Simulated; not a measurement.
# SiClO (quartet): SPW92, PBE, r2SCAN, PBE0, B3LYP over vertical spin and charge gaps and displaced geometries, cc-pVDZ, part 2 of 3

Gaussian basis; cc-pVDZ, all electrons in the functionals. Earlier steps stand in the parts before.

### Step 17. r2SCAN, charge 1, quintet

Input file in.yaml:

```yaml
crystal:
  periodic: [false, false, false]
  atoms:
    - {symbol: Cl, position_ang: [0.000000, -0.182593, 1.317915]}
    - {symbol: Si, position_ang: [0.000000, 0.559430, -0.589798]}
    - {symbol: O, position_ang: [0.000000, -0.577421, -1.885025]}
basis:
  gaussian: {orbitals: cc-pVDZ}
total_charge: 1
magnetization: {spin_polarized: true, initial_magnetization: 4}
hamiltonian: {xc: {name: r2SCAN}}
```

Command:

```sh
$ dft run in.yaml --threads 1 --pin off --events-out ev --progress --plain --max-ram 2393MiB
```

Log, cut to the lines that bear on the results:

```text
Functional definition: r2SCAN
  name "r2SCAN"
  cite "Furness, Kaplan, Ning, Perdew & Sun, J. Phys. Chem. Lett. 11, 8208 (2020) doi:10.1021/acs.jpclett.0c02405"
  cite "Furness, Kaplan, Ning, Perdew & Sun, J. Phys. Chem. Lett. 11, 9248 (2020) doi:10.1021/acs.jpclett.0c03077"
  parent r2scan
[...]
508 factors; integrals over basis functions are off by at most 6.9e-4 eV
[...]
mean field -22429.59310852 eV, -824.2723434139 hartree, gradient 5.2e-6 eV, S^2 6.012912; 12 other end points of the search recorded, 0 dependent functions left out
reference -22429.59311703 eV, -824.2723437264 hartree; 21, 17 occupied and 29, 33 virtual orbitals, 508 factors
Total energy: -22429.59311703 eV, -824.2723437264 hartree
```

Run time: 37 s. Hardware: 1 thread of Arm Neoverse V1, shared host.

From the report: ⟨S²⟩ of the determinant 6.013 (pure quintet: 6.00).

From charge 0, quartet: +273.9 kcal/mol.

### Step 18. r2SCAN, displaced geometry v1

Input file in.yaml:

```yaml
crystal:
  periodic: [false, false, false]
  atoms:
    - {symbol: Cl, position_ang: [-0.009186, -0.185576, 1.332669]}
    - {symbol: Si, position_ang: [-0.010020, 0.540304, -0.586198]}
    - {symbol: O, position_ang: [0.037944, -0.537237, -1.924038]}
basis:
  gaussian: {orbitals: cc-pVDZ}
magnetization: {spin_polarized: true, initial_magnetization: 3}
hamiltonian: {xc: {name: r2SCAN}}
output: {forces: true}
```

The command is unchanged.

Log:

```text
Functional definition: r2SCAN
  name "r2SCAN"
  cite "Furness, Kaplan, Ning, Perdew & Sun, J. Phys. Chem. Lett. 11, 8208 (2020) doi:10.1021/acs.jpclett.0c02405"
  cite "Furness, Kaplan, Ning, Perdew & Sun, J. Phys. Chem. Lett. 11, 9248 (2020) doi:10.1021/acs.jpclett.0c03077"
  parent r2scan
  parameter k0 = 0.174
  parameter k1 = 0.065
  parameter a1 = 4.9479
  exchange = r2scan_x(k0 = k0, k1 = k1, a1 = a1)
  correlation = r2scan_c
508 factors; integrals over basis functions are off by at most 7.1e-4 eV
mean field evaluation 1: about -22428.4825 eV, gradient 4.6e1 eV
mean field evaluation 2: about -22228.1824 eV, gradient 1.4e2 eV
mean field evaluation 4: about -22440.4385 eV, gradient 1.4e1 eV
mean field evaluation 8: about -22441.4662 eV, gradient 9.9e-2 eV
mean field evaluation 16: about -22441.4653 eV, gradient 1.2e-4 eV
mean field evaluation 32: about -22441.3581 eV, gradient 4.4e-1 eV
mean field evaluation 64: about -22441.4653 eV, gradient 1.5e-7 eV
mean field -22441.46525397 eV, -824.7086367120 hartree, gradient 1.5e-7 eV, S^2 3.757447; 4 other end points of the search recorded, 0 dependent functions left out
the calculation of the forces begins
reference -22441.46526232 eV, -824.7086370187 hartree; 21, 18 occupied and 29, 32 virtual orbitals, 508 factors
Total energy: -22441.46526232 eV, -824.7086370187 hartree
Atom 0 at    -0.009186    -0.185576     1.332669 Å, force     0.002488    -0.302829     0.608767 eV/Å
Atom 1 at    -0.010020     0.540304    -0.586198 Å, force    -0.039438     1.165318     0.332889 eV/Å
Atom 2 at     0.037944    -0.537237    -1.924038 Å, force     0.036950    -0.862488    -0.941657 eV/Å
Dipole moment:    -0.005134     0.169567    -0.005697 e Å
```

Wall time 19 s (1 thread of Arm Neoverse V1, shared host).

From the report: ⟨S²⟩ of the determinant 3.757 (pure quartet: 3.75).

From charge 0, quartet: +0.1 kcal/mol.

### Step 19. r2SCAN, displaced geometry v2

Input file in.yaml:

```yaml
crystal:
  periodic: [false, false, false]
  atoms:
    - {symbol: Cl, position_ang: [0.075971, -0.180712, 1.313135]}
    - {symbol: Si, position_ang: [-0.088903, 0.569685, -0.582985]}
    - {symbol: O, position_ang: [-0.012283, -0.599590, -1.886392]}
basis:
  gaussian: {orbitals: cc-pVDZ}
magnetization: {spin_polarized: true, initial_magnetization: 3}
hamiltonian: {xc: {name: r2SCAN}}
output: {forces: true}
```

Same command.

Log:

```text
Functional definition: r2SCAN
  name "r2SCAN"
  cite "Furness, Kaplan, Ning, Perdew & Sun, J. Phys. Chem. Lett. 11, 8208 (2020) doi:10.1021/acs.jpclett.0c02405"
  cite "Furness, Kaplan, Ning, Perdew & Sun, J. Phys. Chem. Lett. 11, 9248 (2020) doi:10.1021/acs.jpclett.0c03077"
  parent r2scan
  parameter k0 = 0.174
  parameter k1 = 0.065
  parameter a1 = 4.9479
  exchange = r2scan_x(k0 = k0, k1 = k1, a1 = a1)
  correlation = r2scan_c
508 factors; integrals over basis functions are off by at most 6.9e-4 eV
mean field evaluation 1: about -22429.0185 eV, gradient 4.6e1 eV
mean field evaluation 2: about -22233.5665 eV, gradient 1.4e2 eV
mean field evaluation 4: about -22440.1630 eV, gradient 1.5e1 eV
mean field evaluation 8: about -22441.4176 eV, gradient 1.5e-1 eV
mean field evaluation 16: about -22441.4172 eV, gradient 3.7e-4 eV
mean field evaluation 32: about -22441.4923 eV, gradient 7.9e-2 eV
mean field evaluation 64: about -22441.4614 eV, gradient 1.0e-1 eV
mean field -22441.49236653 eV, -824.7096330801 hartree, gradient 8.6e-8 eV, S^2 3.757913; 4 other end points of the search recorded, 0 dependent functions left out
the calculation of the forces begins
reference -22441.49237483 eV, -824.7096333853 hartree; 21, 18 occupied and 29, 32 virtual orbitals, 508 factors
Total energy: -22441.49237483 eV, -824.7096333853 hartree
Atom 0 at     0.075971    -0.180712     1.313135 Å, force     0.058329    -0.242242     0.732668 eV/Å
Atom 1 at    -0.088903     0.569685    -0.582985 Å, force    -0.072968     0.515630    -0.350543 eV/Å
Atom 2 at    -0.012283    -0.599590    -1.886392 Å, force     0.014638    -0.273388    -0.382125 eV/Å
Dipole moment:    -0.022526     0.201220     0.003698 e Å
```

It took 26 s on 1 thread of Arm Neoverse V1, shared host.

From the report: ⟨S²⟩ of the determinant 3.758 (pure quartet: 3.75).

From charge 0, quartet: -0.5 kcal/mol.

### Step 20. PBE0, charge 0, quartet

Input file in.yaml:

```yaml
crystal:
  periodic: [false, false, false]
  atoms:
    - {symbol: Cl, position_ang: [0.000000, -0.182593, 1.317915]}
    - {symbol: Si, position_ang: [0.000000, 0.559430, -0.589798]}
    - {symbol: O, position_ang: [0.000000, -0.577421, -1.885025]}
basis:
  gaussian: {orbitals: cc-pVDZ}
magnetization: {spin_polarized: true, initial_magnetization: 3}
hamiltonian: {xc: {name: PBE0}}
output: {orbitals: {seedname: orbitals}}
```

Launched as before.

Log, cut to the lines that bear on the results:

```text
Functional definition: PBE0
  name "PBE0"
  cite "Adamo & Barone, J. Chem. Phys. 110, 6158 (1999) doi:10.1063/1.478522"
  cite "Perdew, Burke & Ernzerhof, Phys. Rev. Lett. 77, 3865 (1996) doi:10.1103/PhysRevLett.77.3865"
  parent pbe
[...]
508 factors; integrals over basis functions are off by at most 6.9e-4 eV
[...]
mean field -22434.29405186 eV, -824.4450998952 hartree, gradient 5.7e-6 eV, S^2 3.755346; 2 other end points of the search recorded, 0 dependent functions left out
reference -22434.29407270 eV, -824.4451006610 hartree; 21, 18 occupied and 29, 32 virtual orbitals, 508 factors
Total energy: -22434.29407270 eV, -824.4451006610 hartree
```

Wall time 6.5 s (1 thread of Arm Neoverse V1, shared host).

From the report: ⟨S²⟩ of the determinant 3.755 (pure quartet: 3.75).

### Step 21. PBE0, charge 0, doublet

Changes to in.yaml since step 20:

```diff
@@ -8,3 +8,3 @@
   gaussian: {orbitals: cc-pVDZ}
-magnetization: {spin_polarized: true, initial_magnetization: 3}
+magnetization: {spin_polarized: true, initial_magnetization: 1}
 hamiltonian: {xc: {name: PBE0}}
```

Same command.

Log, cut to the lines that bear on the results:

```text
Functional definition: PBE0
  name "PBE0"
  cite "Adamo & Barone, J. Chem. Phys. 110, 6158 (1999) doi:10.1063/1.478522"
  cite "Perdew, Burke & Ernzerhof, Phys. Rev. Lett. 77, 3865 (1996) doi:10.1103/PhysRevLett.77.3865"
  parent pbe
[...]
508 factors; integrals over basis functions are off by at most 6.9e-4 eV
[...]
mean field -22437.28132937 eV, -824.5548803187 hartree, gradient 5.4e-5 eV, S^2 0.765101; 3 other end points of the search recorded, 0 dependent functions left out
reference -22437.28134748 eV, -824.5548809843 hartree; 20, 19 occupied and 30, 31 virtual orbitals, 508 factors
Total energy: -22437.28134748 eV, -824.5548809843 hartree
```

Run time: 2.9 s. Hardware: 1 thread of Arm Neoverse V1, shared host.

From the report: ⟨S²⟩ of the determinant 0.765 (pure doublet: 0.75).

From charge 0, quartet: -68.9 kcal/mol.

### Step 22. PBE0, charge 0, sextet

Changes to in.yaml since step 21:

```diff
@@ -8,4 +8,4 @@
   gaussian: {orbitals: cc-pVDZ}
-magnetization: {spin_polarized: true, initial_magnetization: 1}
+magnetization: {spin_polarized: true, initial_magnetization: 5}
 hamiltonian: {xc: {name: PBE0}}
-output: {orbitals: {seedname: orbitals}}
+output: {forces: true, orbitals: {seedname: orbitals}}
```

Launched as before.

Log:

```text
Functional definition: PBE0
  name "PBE0"
  cite "Adamo & Barone, J. Chem. Phys. 110, 6158 (1999) doi:10.1063/1.478522"
  cite "Perdew, Burke & Ernzerhof, Phys. Rev. Lett. 77, 3865 (1996) doi:10.1103/PhysRevLett.77.3865"
  parent pbe
  parameter a = 0.25
  parameter kappa = 0.804
  parameter beta = 0.06672455060314922
  exchange = (1 - a)*pbe_x(kappa = kappa, mu = beta*pi^2/3) + a*exact_x
  correlation = pbe_c(beta = beta)
508 factors; integrals over basis functions are off by at most 6.9e-4 eV
mean field evaluation 1: about -22413.7291 eV, gradient 4.4e1 eV
mean field evaluation 2: about -22324.4937 eV, gradient 1.3e2 eV
mean field evaluation 4: about -22424.4879 eV, gradient 1.9e1 eV
mean field evaluation 8: about -22426.8437 eV, gradient 9.1e-1 eV
mean field evaluation 16: about -22426.9286 eV, gradient 6.9e-2 eV
mean field evaluation 32: about -22426.9287 eV, gradient 1.1e-5 eV
mean field -22426.92874139 eV, -824.1744297279 hartree, gradient 1.1e-5 eV, S^2 8.757840; 3 other end points of the search recorded, 0 dependent functions left out
the calculation of the forces begins
reference -22426.92876446 eV, -824.1744305757 hartree; 22, 17 occupied and 28, 33 virtual orbitals, 508 factors
Total energy: -22426.92876446 eV, -824.1744305757 hartree
Atom 0 at     0.000000    -0.182593     1.317915 Å, force     0.000000    -0.299315     3.698087 eV/Å
Atom 1 at     0.000000     0.559430    -0.589798 Å, force    -0.000000     3.937804     2.358750 eV/Å
Atom 2 at     0.000000    -0.577421    -1.885025 Å, force     0.000000    -3.638489    -6.056836 eV/Å
Dipole moment:    -0.000000    -0.025036    -0.149002 e Å
```

Run time: 3.6 s. Hardware: 1 thread of Arm Neoverse V1, shared host.

From the report: ⟨S²⟩ of the determinant 8.758 (pure sextet: 8.75).

From charge 0, quartet: +169.8 kcal/mol.

Orbitals, density, ELF and potential are computed afterwards from the orbital file.

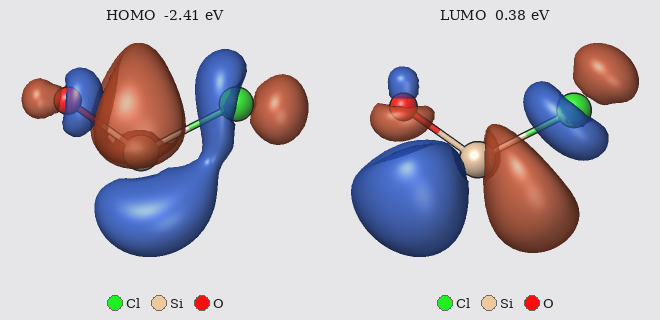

PBE0/cc-pVDZ orbitals (alpha spin) near the gap, drawn at the value that encloses 70 % of each; the two colours are the two signs.

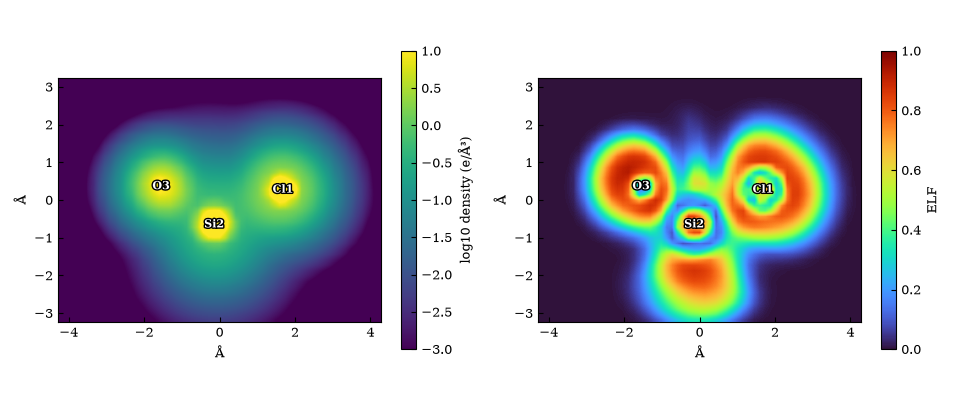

Density (left) and ELF (right) in a plane through or near 3 of the atoms.

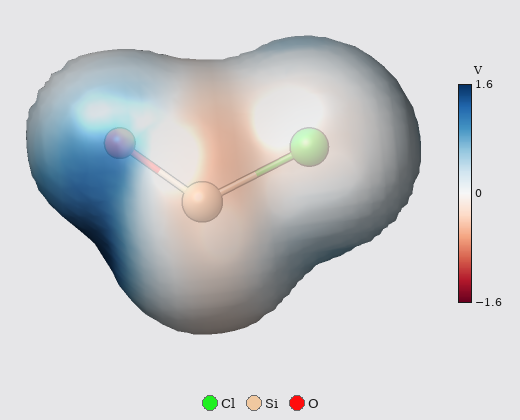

The potential that a unit positive charge feels on the 0.002 e/bohr³ surface, from -0.46 V near Si2 to 1.60 V near O3.

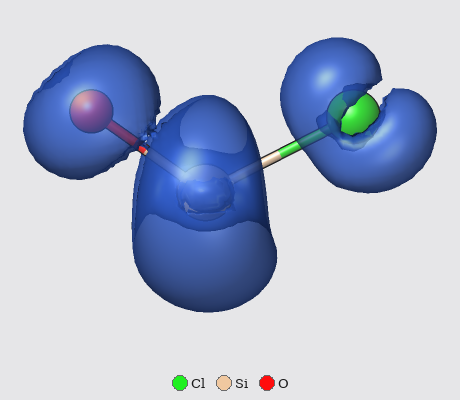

Spin density at ±0.1 e/Å³ (alpha excess blue, beta excess red).

### Step 23. PBE0, charge 1, triplet

Changes to in.yaml since step 22:

```diff
@@ -8,3 +8,4 @@
   gaussian: {orbitals: cc-pVDZ}
-magnetization: {spin_polarized: true, initial_magnetization: 5}
+total_charge: 1
+magnetization: {spin_polarized: true, initial_magnetization: 2}
 hamiltonian: {xc: {name: PBE0}}
```

Launched as before.

Log:

```text
Functional definition: PBE0
  name "PBE0"
  cite "Adamo & Barone, J. Chem. Phys. 110, 6158 (1999) doi:10.1063/1.478522"
  cite "Perdew, Burke & Ernzerhof, Phys. Rev. Lett. 77, 3865 (1996) doi:10.1103/PhysRevLett.77.3865"
  parent pbe
  parameter a = 0.25
  parameter kappa = 0.804
  parameter beta = 0.06672455060314922
  exchange = (1 - a)*pbe_x(kappa = kappa, mu = beta*pi^2/3) + a*exact_x
  correlation = pbe_c(beta = beta)
508 factors; integrals over basis functions are off by at most 6.9e-4 eV
mean field evaluation 1: about -22403.8770 eV, gradient 6.6e1 eV
mean field evaluation 2: about -22201.0813 eV, gradient 1.4e2 eV
mean field evaluation 4: about -22420.7558 eV, gradient 3.1e1 eV
mean field evaluation 8: about -22426.7597 eV, gradient 1.4e0 eV
mean field evaluation 16: about -22426.8561 eV, gradient 5.8e-3 eV
mean field evaluation 32: about -22426.7811 eV, gradient 3.3e-1 eV
mean field -22426.85610452 eV, -824.1717603719 hartree, gradient 7.2e-6 eV, S^2 2.008969; 1 other end points of the search recorded, 0 dependent functions left out
the calculation of the forces begins
reference -22426.85612328 eV, -824.1717610615 hartree; 20, 18 occupied and 30, 32 virtual orbitals, 508 factors
Total energy: -22426.85612328 eV, -824.1717610615 hartree
Atom 0 at     0.000000    -0.182593     1.317915 Å, force    -0.000000     0.327624    -1.230355 eV/Å
Atom 1 at     0.000000     0.559430    -0.589798 Å, force    -0.000000    -0.764706     0.479105 eV/Å
Atom 2 at     0.000000    -0.577421    -1.885025 Å, force     0.000000     0.437082     0.751250 eV/Å
Dipole moment:    -0.000000     0.522259    -0.241243 e Å
```

Run time: 3.8 s. Hardware: 1 thread of Arm Neoverse V1, shared host.

From the report: ⟨S²⟩ of the determinant 2.009 (pure triplet: 2.00).

From charge 0, quartet: +171.5 kcal/mol.

### Step 24. PBE0, charge 1, quintet

Changes to in.yaml since step 23:

```diff
@@ -9,4 +9,4 @@
 total_charge: 1
-magnetization: {spin_polarized: true, initial_magnetization: 2}
+magnetization: {spin_polarized: true, initial_magnetization: 4}
 hamiltonian: {xc: {name: PBE0}}
-output: {forces: true, orbitals: {seedname: orbitals}}
+output: {orbitals: {seedname: orbitals}}
```

The command is unchanged.

Log, cut to the lines that bear on the results:

```text
Functional definition: PBE0
  name "PBE0"
  cite "Adamo & Barone, J. Chem. Phys. 110, 6158 (1999) doi:10.1063/1.478522"
  cite "Perdew, Burke & Ernzerhof, Phys. Rev. Lett. 77, 3865 (1996) doi:10.1103/PhysRevLett.77.3865"
  parent pbe
[...]
508 factors; integrals over basis functions are off by at most 6.9e-4 eV
[...]
mean field -22422.23517192 eV, -824.0019442311 hartree, gradient 5.3e-6 eV, S^2 6.014403; 4 other end points of the search recorded, 0 dependent functions left out
reference -22422.23519313 eV, -824.0019450107 hartree; 21, 17 occupied and 29, 33 virtual orbitals, 508 factors
Total energy: -22422.23519313 eV, -824.0019450107 hartree
```

It took 4.2 s on 1 thread of Arm Neoverse V1, shared host.

From the report: ⟨S²⟩ of the determinant 6.014 (pure quintet: 6.00).

From charge 0, quartet: +278.1 kcal/mol.

### Step 25. PBE0, displaced geometry v1

Input file in.yaml:

```yaml
crystal:
  periodic: [false, false, false]
  atoms:
    - {symbol: Cl, position_ang: [-0.009186, -0.185576, 1.332669]}
    - {symbol: Si, position_ang: [-0.010020, 0.540304, -0.586198]}
    - {symbol: O, position_ang: [0.037944, -0.537237, -1.924038]}
basis:
  gaussian: {orbitals: cc-pVDZ}
magnetization: {spin_polarized: true, initial_magnetization: 3}
hamiltonian: {xc: {name: PBE0}}
output: {forces: true, orbitals: {seedname: orbitals}}
```

Launched as before.

Log:

```text
Functional definition: PBE0
  name "PBE0"
  cite "Adamo & Barone, J. Chem. Phys. 110, 6158 (1999) doi:10.1063/1.478522"
  cite "Perdew, Burke & Ernzerhof, Phys. Rev. Lett. 77, 3865 (1996) doi:10.1103/PhysRevLett.77.3865"
  parent pbe
  parameter a = 0.25
  parameter kappa = 0.804
  parameter beta = 0.06672455060314922
  exchange = (1 - a)*pbe_x(kappa = kappa, mu = beta*pi^2/3) + a*exact_x
  correlation = pbe_c(beta = beta)
508 factors; integrals over basis functions are off by at most 7.1e-4 eV
mean field evaluation 1: about -22423.4745 eV, gradient 4.2e1 eV
mean field evaluation 2: about -22291.0707 eV, gradient 1.4e2 eV
mean field evaluation 4: about -22433.3445 eV, gradient 1.2e1 eV
mean field evaluation 8: about -22434.1687 eV, gradient 7.7e-1 eV
mean field evaluation 16: about -22434.1773 eV, gradient 4.8e-3 eV
mean field evaluation 32: about -22434.2802 eV, gradient 9.5e-1 eV
mean field -22434.28776669 eV, -824.4448689194 hartree, gradient 1.1e-7 eV, S^2 3.755272; 2 other end points of the search recorded, 0 dependent functions left out
the calculation of the forces begins
reference -22434.28778751 eV, -824.4448696846 hartree; 21, 18 occupied and 29, 32 virtual orbitals, 508 factors
Total energy: -22434.28778751 eV, -824.4448696846 hartree
Atom 0 at    -0.009186    -0.185576     1.332669 Å, force     0.002538    -0.269024     0.511511 eV/Å
Atom 1 at    -0.010020     0.540304    -0.586198 Å, force    -0.038216     1.104279     0.391017 eV/Å
Atom 2 at     0.037944    -0.537237    -1.924038 Å, force     0.035678    -0.835255    -0.902528 eV/Å
Dipole moment:    -0.005360     0.179002    -0.011431 e Å
```

It took 8 s on 1 thread of Arm Neoverse V1, shared host.

From the report: ⟨S²⟩ of the determinant 3.755 (pure quartet: 3.75).

From charge 0, quartet: +0.1 kcal/mol.

### Step 26. PBE0, displaced geometry v2

Input file in.yaml:

```yaml
crystal:
  periodic: [false, false, false]
  atoms:
    - {symbol: Cl, position_ang: [0.075971, -0.180712, 1.313135]}
    - {symbol: Si, position_ang: [-0.088903, 0.569685, -0.582985]}
    - {symbol: O, position_ang: [-0.012283, -0.599590, -1.886392]}
basis:
  gaussian: {orbitals: cc-pVDZ}
magnetization: {spin_polarized: true, initial_magnetization: 3}
hamiltonian: {xc: {name: PBE0}}
output: {forces: true, orbitals: {seedname: orbitals}}
```

Same command.

Log:

```text
Functional definition: PBE0
  name "PBE0"
  cite "Adamo & Barone, J. Chem. Phys. 110, 6158 (1999) doi:10.1063/1.478522"
  cite "Perdew, Burke & Ernzerhof, Phys. Rev. Lett. 77, 3865 (1996) doi:10.1103/PhysRevLett.77.3865"
  parent pbe
  parameter a = 0.25
  parameter kappa = 0.804
  parameter beta = 0.06672455060314922
  exchange = (1 - a)*pbe_x(kappa = kappa, mu = beta*pi^2/3) + a*exact_x
  correlation = pbe_c(beta = beta)
508 factors; integrals over basis functions are off by at most 6.9e-4 eV
mean field evaluation 1: about -22424.4326 eV, gradient 4.0e1 eV
mean field evaluation 2: about -22330.3530 eV, gradient 1.2e2 eV
mean field evaluation 4: about -22433.5610 eV, gradient 9.9e0 eV
mean field evaluation 8: about -22434.2217 eV, gradient 7.4e-1 eV
mean field evaluation 16: about -22434.2289 eV, gradient 4.3e-3 eV
mean field evaluation 32: about -22434.3039 eV, gradient 1.5e0 eV
mean field -22434.31411231 eV, -824.4458371030 hartree, gradient 6.3e-8 eV, S^2 3.755741; 2 other end points of the search recorded, 0 dependent functions left out
the calculation of the forces begins
reference -22434.31413306 eV, -824.4458378658 hartree; 21, 18 occupied and 29, 32 virtual orbitals, 508 factors
Total energy: -22434.31413306 eV, -824.4458378658 hartree
Atom 0 at     0.075971    -0.180712     1.313135 Å, force     0.050660    -0.209080     0.639821 eV/Å
Atom 1 at    -0.088903     0.569685    -0.582985 Å, force    -0.063255     0.447538    -0.302445 eV/Å
Atom 2 at    -0.012283    -0.599590    -1.886392 Å, force     0.012596    -0.238458    -0.337377 eV/Å
Dipole moment:    -0.023884     0.211727    -0.000401 e Å
```

Wall time 8.5 s (1 thread of Arm Neoverse V1, shared host).

From the report: ⟨S²⟩ of the determinant 3.756 (pure quartet: 3.75).

From charge 0, quartet: -0.5 kcal/mol.

The fields below are evaluated on a grid from the run's orbitals.

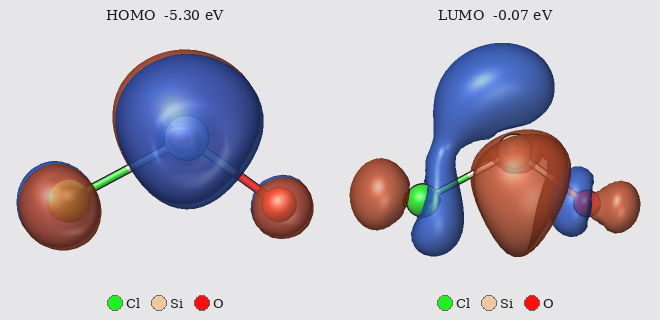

PBE0/cc-pVDZ orbitals (alpha spin) near the gap, drawn at the value that encloses 70 % of each; the two colours are the two signs.

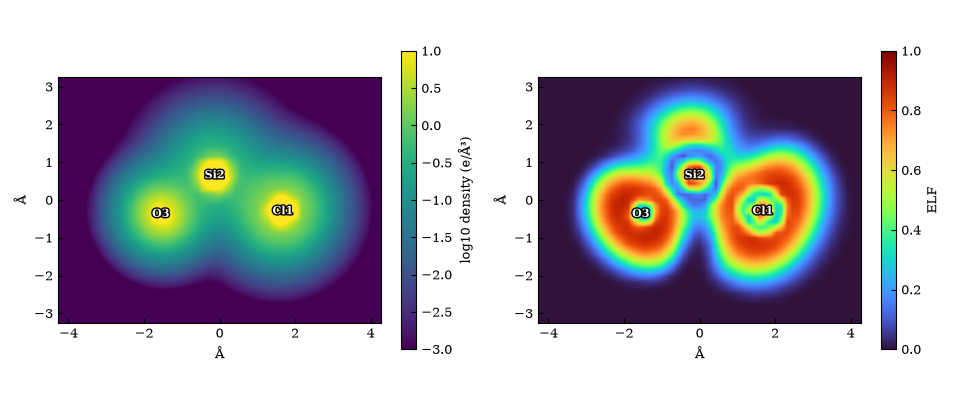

Density (left) and ELF (right) in a plane through or near 3 of the atoms.

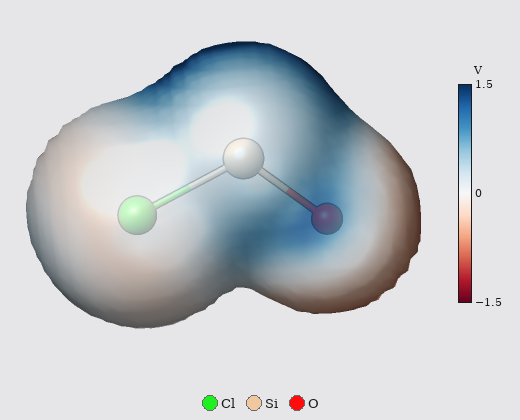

Electrostatic potential on the surface of density 0.002 e/bohr³; red is low, blue high. It runs from -0.72 V near O3 to 1.50 V near Si2.

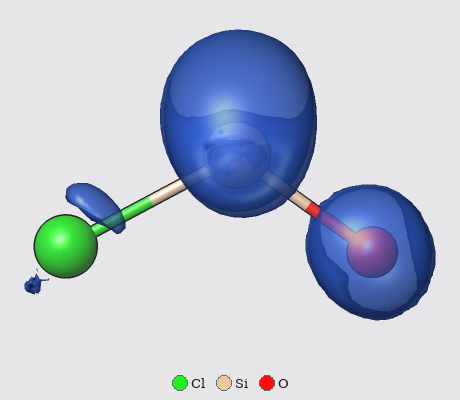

Spin density at ±0.1 e/Å³ (alpha excess blue, beta excess red).

### Step 27. B3LYP, charge 0, quartet

Input file in.yaml:

```yaml
crystal:
  periodic: [false, false, false]
  atoms:
    - {symbol: Cl, position_ang: [0.000000, -0.182593, 1.317915]}
    - {symbol: Si, position_ang: [0.000000, 0.559430, -0.589798]}
    - {symbol: O, position_ang: [0.000000, -0.577421, -1.885025]}
basis:
  gaussian: {orbitals: cc-pVDZ}
magnetization: {spin_polarized: true, initial_magnetization: 3}
hamiltonian: {xc: {name: B3LYP}}
```

Launched as before.

Log, cut to the lines that bear on the results:

```text
Functional definition: B3LYP
  name "B3LYP"
  cite "Stephens, Devlin, Chabalowski & Frisch, J. Phys. Chem. 98, 11623 (1994) doi:10.1021/j100096a001"
  cite "Becke, Phys. Rev. A 38, 3098 (1988) doi:10.1103/PhysRevA.38.3098"
  cite "Lee, Yang & Parr, Phys. Rev. B 37, 785 (1988) doi:10.1103/PhysRevB.37.785"
  cite "Vosko, Wilk & Nusair, Can. J. Phys. 58, 1200 (1980) doi:10.1139/p80-159"
[...]
508 factors; integrals over basis functions are off by at most 6.9e-4 eV
[...]
mean field -22444.53434810 eV, -824.8214238408 hartree, gradient 3.1e-6 eV, S^2 3.755220; 2 other end points of the search recorded, 0 dependent functions left out
reference -22444.53453516 eV, -824.8214307150 hartree; 21, 18 occupied and 29, 32 virtual orbitals, 508 factors
Total energy: -22444.53453516 eV, -824.8214307150 hartree
```

It took 6.5 s on 1 thread of Arm Neoverse V1, shared host.

From the report: ⟨S²⟩ of the determinant 3.755 (pure quartet: 3.75).

[end of part 2 of 3]
